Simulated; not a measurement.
# hypothetical GdCuB2: which magnetic order is lowest, part 2 of 2

Aim: find out whether hypothetical GdCuB2 carries moments, and which collinear order costs least.

Plane-wave spin-polarised DFT; first run at PBE with U = 6 eV on Gd f; each input names its own settings.

So far, largest site moment (μB): step 4 (order 1, typed as ferro +) 7.01.

In doubt: couplings from runs with rigid moments are approximate, which bears on exchange couplings and what follows from them.

### Step 5. Start 2: antiferro q=(0,0,1/2) +−

Level of this step: PBE with U = 6 eV on Gd f; plane-wave spin-polarised DFT, collinear, default PAW files, self-consistent single point.

Wavevectors q are in fractions of the reciprocal vectors of the first cell as typed.

Now an order with opposed moments, at the same cutoff and smearing.

The cell is doubled to 8 atoms to hold this order.

input.yaml reads:

```yaml
crystal:
  lattice:
    - [3.78552551, 0.0, 0.0]
    - [0.0, 2.49929814, 3.0631848]
    - [0.0, -4.99859628, 6.1263696]
  atoms:
    - { symbol: Gd, position: [0.0, 0.99104749, 0.495523745], spin: 7.0 }
    - { symbol: Gd, position: [0.0, 0.99104749, 0.995523745], spin: -7.0 }
    - { symbol: Cu, position: [0.5, 0.38686876, 0.19343438] }
    - { symbol: Cu, position: [0.5, 0.38686876, 0.69343438] }
    - { symbol: B, position: [0.5, 0.54536152, 0.43085986] }
    - { symbol: B, position: [0.5, 0.54536152, 0.93085986] }
    - { symbol: B, position: [0.5, 0.86171972, 0.27268076] }
    - { symbol: B, position: [0.5, 0.86171972, 0.77268076] }
magnetization:
  spin_polarized: true
kpoints:
  mp_grid: { grid: [12, 12, 6] }
hamiltonian:
  xc: pbe
  hubbard: { sites: [{ species: Gd, l: f, u_eff: 6.0 }] }
scf:
  occupations: { method: fermi_dirac, width: 0.1 }
  lower_state_search: "off"
checkpoint:
  write: ground.run
  compress: false
  write_wavefunctions: false
  write_every: 100000
```

Command:

```
$ dft run input.yaml --threads 2 --pin off --max-ram 5120MiB --backend cpu --events-out ev --progress --plain --runs-dir out
```

Numbers of over 12 decimals in the logs are rounded to 6 here.

Log:

```text
[...]
Crystal: 8 atoms, lattice volume = 115.925 Å³
Basis set: ecut = 420 eV, 2281 PW (Γ)
Bands: 60, of which v1, the nominal top of the filled ones, is band 43 counted from 1 (42 counted from 0)
Symmetry: 2 space group operations
[...]
k-points: 266 of 864 (time reversal used)
[...]
Starting moments: Σ|m| = 14 μB on 2 of 8 sites
Starting magnetic order: antiferromagnet; a translation exchanges its spin sublattices: spin-degenerate at every k-point
[...]
SCF iter   1: F=—  HF=-32579.438209 eV  |F-HF|=—  |Δ(HF+E_count)|=         —  Δρ=4.87e-1 (↑4.87e-1 ↓4.87e-1)  dr2=8.24e2  dr2_m=3.50e1  M=0.000 μB ∫|m|=15.378 μB  β_m=1.00  ethr=3.10e-3  ⟨swp⟩=6.2  Hψ=57621  notcnv=0
[...]
SCF iter  16: F=-32539.353598 eV  HF=-32539.353598 eV  |F-HF|=2.62e-9  |Δ(HF+E_count)|=   1.94e-8  Δρ=1.06e-6 (↑1.06e-6 ↓1.06e-6)  dr2=6.18e-9  dr2_m=5.52e-11  M=0.000 μB ∫|m|=14.563 μB  ethr=1.16e-10  ⟨swp⟩=12.5  Hψ=66816  notcnv=0
SCF 1 converged in 16 iterations: F = -32539.353598 eV  dr2 = 6.18e-9
[...]
SCF converged after 16 iterations
Magnetization: 0.0000 μB (43.0000 up, 43.0000 down)
Absolute magnetization: 14.5694 μB (∫|ρ↑−ρ↓|, with the PAW one-centre terms)
[...]
Per-site moments (μB) at R_I (Å): [(7.012417, 1.115288), (-7.012417, 1.115288), (-0.010083, 0.843442), (0.010083, 0.843442), (-0.00325089, 0.652306), (0.00325089, 0.652306), (-0.00484734, 0.652306), (0.00484734, 0.652306)]
Free energy (F): -32539.353598 eV
[...]
Internal energy: -32539.267779 eV  (E = F + TS)
E sigma→0 (E₀):  -32539.310689 eV
Entropy (-TS):   -0.085819 eV (-10.727 meV/atom)
Fermi energy:    12.173294 eV
[...]
Occupation matrices written to <dir>
```

Elapsed: 3.3 min, on 2 threads of Arm Neoverse V2, shared host; peak memory 2.6 GiB.

Site moment by atom:

| atom | site moment (μB) |
| --- | --- |
| Gd1 | 7.01 |
| Gd2 | -7.01 |
| Cu3 | -0.01 |
| Cu4 | 0.01 |
| B5 | 0.00 |
| B6 | 0.00 |
| B7 | 0.00 |
| B8 | 0.00 |

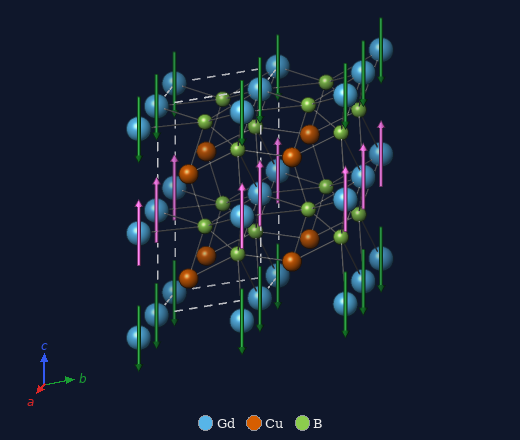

Site moment as arrows, the longest 7.01 μB. Up and down stand for the sign. Arrows give size and sign along the axis of quantisation, drawn up and down the page. The two directions have two colours. Bonds to atoms that aren't drawn are left out. 2×2×1 cells are drawn. Some periodic images of atoms are drawn too.

The run ends antiferromagnetic, with moments up to 7.01 μB, 0.470 meV an atom above the first run in free energy.

### Step 6. Order 3, typed as antiferro q=(1/2,0,1/2) +−

A self-consistent run from these starting moments shows which magnetic state they lead to.

This order needs a doubled cell of 8 atoms.

This run holds the same structure in another cell (a 3.786 → 7.571 Å, c 7.907 → 5.474 Å, α 78.4 → 81.7°, β 90.0 → 46.2°).

input.yaml, the sections that differ from step 5:

```yaml
crystal:
  lattice:
    - [7.57105102, 0.0, 0.0]
    - [0.0, 2.49929814, 3.0631848]
    - [3.78552551, -2.49929814, 3.0631848]
  atoms:
    - { symbol: Gd, position: [0.504476255, 0.99104749, 0.99104749], spin: 7.0 }
    - { symbol: Gd, position: [0.004476255, 0.99104749, 0.99104749], spin: -7.0 }
    - { symbol: Cu, position: [0.05656562, 0.38686876, 0.38686876] }
    - { symbol: Cu, position: [0.55656562, 0.38686876, 0.38686876] }
    - { symbol: B, position: [0.81914014, 0.54536152, 0.86171972] }
    - { symbol: B, position: [0.31914014, 0.54536152, 0.86171972] }
    - { symbol: B, position: [0.97731924, 0.86171972, 0.54536152] }
    - { symbol: B, position: [0.47731924, 0.86171972, 0.54536152] }
kpoints:
  mp_grid: { grid: [6, 12, 12] }
# magnetization, hamiltonian, scf, checkpoint: as in step 5
```

Log:

```text
[...]
Crystal: 8 atoms, lattice volume = 115.925 Å³
Basis set: ecut = 420 eV, 2287 PW (Γ)
Bands: 60, of which v1, the nominal top of the filled ones, is band 43 counted from 1 (42 counted from 0)
Symmetry: 2 space group operations
[...]
k-points: 260 of 864 (time reversal used)
[...]
Starting moments: Σ|m| = 14 μB on 2 of 8 sites
[...]
Free energy (F): -32539.347248 eV
[...]
Internal energy: -32539.257700 eV  (E = F + TS)
E sigma→0 (E₀):  -32539.302474 eV
Entropy (-TS):   -0.089548 eV (-11.194 meV/atom)
Fermi energy:    12.172959 eV
[...]
Occupation matrices written to <dir>
[key lines of the parts left out:]
SCF converged after 16 iterations
Magnetization: 0.0000 μB (43.0000 up, 43.0000 down)
```

Wall time 3.5 min (2 threads); peak memory 2.6 GiB.

Site moment by atom:

| atom | site moment (μB) |
| --- | --- |
| Gd1 | 7.01 |
| Gd2 | -7.01 |
| Cu3 | 0.00 |
| Cu4 | 0.00 |
| B5 | 0.00 |
| B6 | 0.00 |
| B7 | 0.00 |
| B8 | 0.00 |

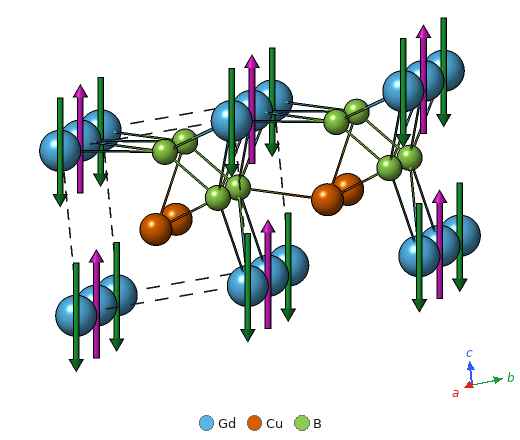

Site moment as arrows, the longest 7.01 μB. Up and down stand for the sign. Arrows give size and sign along the axis of quantisation, drawn up and down the page. The two directions have two colours. Bonds to atoms that aren't drawn are left out. 1×2×1 cells are drawn. Some periodic images of atoms are drawn too.

The run ends antiferromagnetic, with moments up to 7.01 μB, 1.26 meV an atom above the first run in free energy.

### Step 7. Order 4, typed as antiferro q=(1/2,0,0) +−

This order needs a doubled cell of 8 atoms.

This run holds the same structure in another cell (c 5.474 → 3.953 Å, α 81.7 → 78.4°, β 46.2 → 90.0°).

input.yaml, the sections that differ from step 6:

```yaml
crystal:
  lattice:
    - [7.57105102, 0.0, 0.0]
    - [0.0, 2.49929814, 3.0631848]
    - [0.0, -2.49929814, 3.0631848]
  atoms:
    - { symbol: Gd, position: [0.0, 0.99104749, 0.99104749], spin: 7.0 }
    - { symbol: Gd, position: [0.5, 0.99104749, 0.99104749], spin: -7.0 }
    - { symbol: Cu, position: [0.25, 0.38686876, 0.38686876] }
    - { symbol: Cu, position: [0.75, 0.38686876, 0.38686876] }
    - { symbol: B, position: [0.25, 0.54536152, 0.86171972] }
    - { symbol: B, position: [0.75, 0.54536152, 0.86171972] }
    - { symbol: B, position: [0.25, 0.86171972, 0.54536152] }
    - { symbol: B, position: [0.75, 0.86171972, 0.54536152] }
# magnetization, kpoints, hamiltonian, scf, checkpoint: as in step 6
```

Log:

```text
[...]
Crystal: 8 atoms, lattice volume = 115.925 Å³
Basis set: ecut = 420 eV, 2295 PW (Γ)
Bands: 60, of which v1, the nominal top of the filled ones, is band 43 counted from 1 (42 counted from 0)
Symmetry: 4 space group operations
[...]
k-points: 172 of 864 (time reversal used)
[...]
Starting moments: Σ|m| = 14 μB on 2 of 8 sites
[...]
Free energy (F): -32539.341889 eV
[...]
Internal energy: -32539.249907 eV  (E = F + TS)
E sigma→0 (E₀):  -32539.295898 eV
Entropy (-TS):   -0.091982 eV (-11.498 meV/atom)
Fermi energy:    12.178811 eV
[...]
Occupation matrices written to <dir>
[key lines of the parts left out:]
SCF converged after 16 iterations
Magnetization: 0.0000 μB (43.0000 up, 43.0000 down)
```

It took 2.4 min on 2 threads; peak memory 1.8 GiB.

The run ends antiferromagnetic, with moments up to 7.00 μB, 1.93 meV an atom above the first run in free energy.

### Step 8. Energies of the orders

Lowest of the starts tried; no proof of the ground state. Ranking, by row:

| typed order | final state | order kept | energy over the lowest (meV an atom) | energy (meV a magnetic atom) | largest moment (μB) | net moment (μB a cell) | atoms |
| --- | --- | --- | --- | --- | --- | --- | --- |
| ferro + | ferromagnetic | yes | 0 | 0 | 7.011 | 7.145 | 4 |
| antiferro q=(0,0,1/2) +- | antiferromagnetic | yes | 0.47 | 1.881 | 7.012 | 0 | 8 |
| antiferro q=(1/2,0,1/2) +- | antiferromagnetic | yes | 1.264 | 5.056 | 7.007 | 0 | 8 |
| antiferro q=(1/2,0,0) +- | antiferromagnetic | yes | 1.934 | 7.735 | 7.002 | 0 | 8 |

### Step 9. Check by the couplings

Couplings from a run on the lowest state (rigid moments), for some of the shells:

| pair | distance (Å) | mean J (meV) | range within the shell (meV) |
| --- | --- | --- | --- |
| Gd–Gd | 3.79 | 0.812 | 0 |
| Gd–Gd | 3.95 | 0.482 | 0 |
| Gd–Gd | 5.00 | -0.161 | 0 |
| Gd–Gd | 5.47 | 0.134 | 0 |
| Gd–Gd | 6.13 | -0.274 | 0 |
| Gd–Gd | 6.27 | 0.00692 | 0 |
| Gd–Gd | 7.20 | 0.0739 | 0 |
| Gd–Gd | 7.57 | -0.0229 | 0 |

With E = −Σ J e·e over ordered pairs, summed pair by pair out to 11.72 Å, the orders cost (meV a magnetic atom):

| typed order | self-consistent | from the couplings |
| --- | --- | --- |
| ferro + | 0.0 | 0.0 |
| antiferro q=(0,0,1/2) +- | 1.9 | 1.4 |
| antiferro q=(1/2,0,1/2) +- | 5.1 | 3.8 |
| antiferro q=(1/2,0,0) +- | 7.7 | 5.4 |

### Step 10. Summary of results

```yaml
lowest_state_found: ferromagnetic (typed ferro +)
largest_site_moment_in_that_state: 7.01 μB
net_moment_a_cell_in_that_state: 7.15 μB
next_state: antiferromagnetic, 1.88 meV a magnetic atom higher
```

In words: Of the runs that finished, the ferromagnetic state from the start «ferro +» lies lowest, with moments up to 7.01 μB, 1.9 meV a magnetic atom below the next, an antiferromagnetic state. The two lowest states lie so close that the mesh, the functional or spin–orbit coupling could swap them. The moments on Gd change by no more than 1 % between the orders, so they keep their size. A coupling run on the lowest state with moments reads a negative rotation (-0.18 meV a cell at q = (0.00, 0.00, 0.17) of its cell, a point of a coarse mesh), so another order, collinear or not, may lie lower; for orders in the ranking the self-consistent energies outweigh this reading. The couplings rank the orders as the self-consistent runs do; the largest miss is 2.35 meV, on an order at 7.74 meV. These are free energies at a smearing of 0.1 eV. Over both relaxations the volume changed by +12.9 %. The shortest Gd–Gd distance went from 3.72 to 3.79 Å.

What this leaves open: Only free energies at a smearing of 0.1 eV are compared; with states at the Fermi level the differences shift at zero width. Only the starts of this study were tried, which is no proof of the ground state: further patterns and wavevectors are not in the ranking. The program's own search for lower states was off in the run that this rests on. The 4f shell is half filled, so it carries no orbital moment to first order.

[Logs and program files are shortened in this print: banners, set-up blocks, solver, clock and traceback lines can be left out without a mark of their own.]

[Logs are printed without paths, hosts, clocks, repeated set-up lines and the standing remarks that a program may print on its own settings, such as how far it seeks lower states.]

[Hosts, paths, dates, database ids (printed as entryN), source tags and the programs' standing remarks are cut or masked in the printed files.]

[Where a cell is said to come from a database of computed structures, the database is the Materials Project.]
